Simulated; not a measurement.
# Relaxation around an F interstitial in CsAlF₄

An F interstitial in CsAlF₄, a crystal with space group P6̄2m: charge state −1, in a supercell of 73 atoms. The atoms were relaxed with PBEsol.

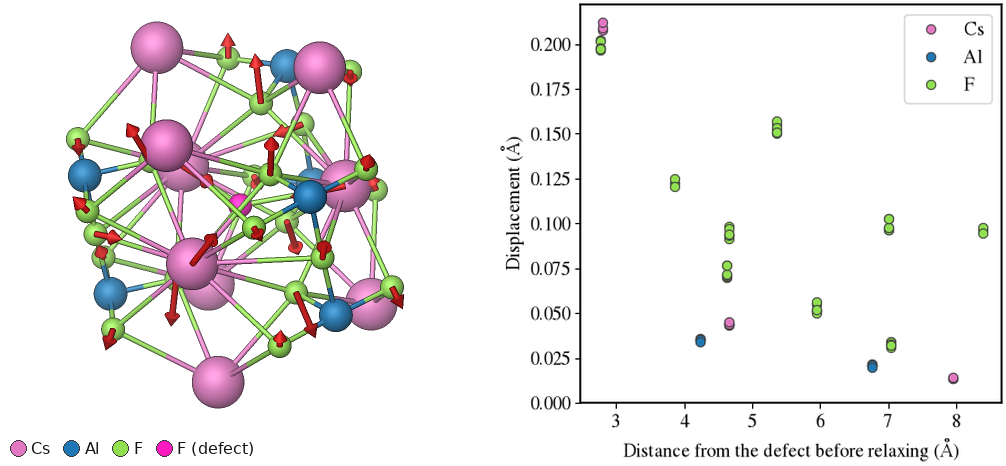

Left: the surroundings of the defect before relaxing, with arrows 7 times as long as the displacements. Right: how far each other atom moves.

The nearest neighbours of the F atom are six F and three Cs. Some of them move toward it and others away: F from 2.76 Å to 2.93–2.94 Å; Cs from 2.80 Å to 2.59 Å. The largest displacement of another atom is 0.21 Å; beyond 4.7 Å, half the shortest distance between a defect and its periodic image, no atom moves by more than 0.16 Å.

Run time: 95 s on 4 threads of Arm Neoverse V2, shared host (relaxation of atoms, PBEsol, Cs12Al12F49, 73 atoms, charge -1, k-mesh 1×1×1, cutoff 420 eV).
